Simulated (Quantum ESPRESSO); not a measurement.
# Structure of Ti₂O₃

Tistarite (Ti₂O₃) (space group R3̄c, No. 167); a = 5.018 Å and c = 13.804 Å. The picture shows the structure after relaxing cell and atoms with PBEsol with D3(BJ) dispersion in Quantum ESPRESSO.

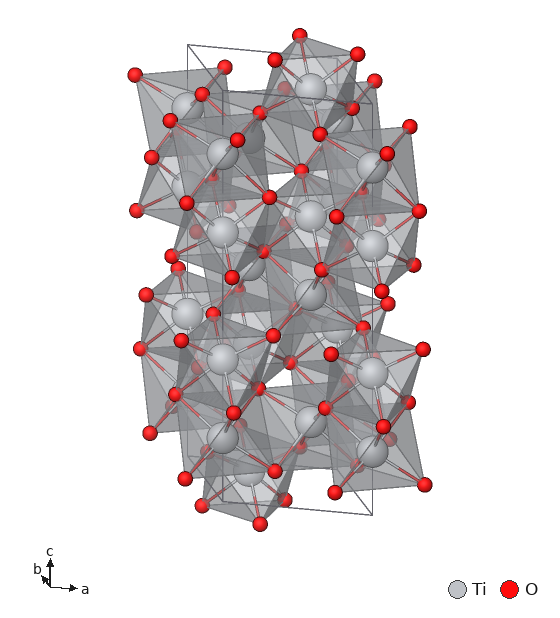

The Ti atoms sit inside the shaded polyhedra. The frame is the conventional cell. Atoms beyond the cell are drawn where they complete the neighbours of those inside.

Around each Ti lie six O, at the corners of a distorted octahedron, 1.99–2.05 Å away. The TiO₆ octahedra share faces, edges and corners with one another. Each O is bound to four Ti. Taken together, the bonds run through the whole crystal in three dimensions.

The conventional cell holds 6 formula units in 301.0 Å³, which makes a density of 4.76 g/cm³.

Run time: 8 min on 4 MPI ranks of Arm Neoverse V1, shared host (Quantum ESPRESSO's pw.x, cell relaxation, PBEsol+D3(BJ), Ti2O3, 10 atoms, k-mesh 6×6×6, cutoff 612.3 eV).

[This study's Quantum ESPRESSO runs used version 7.5.]
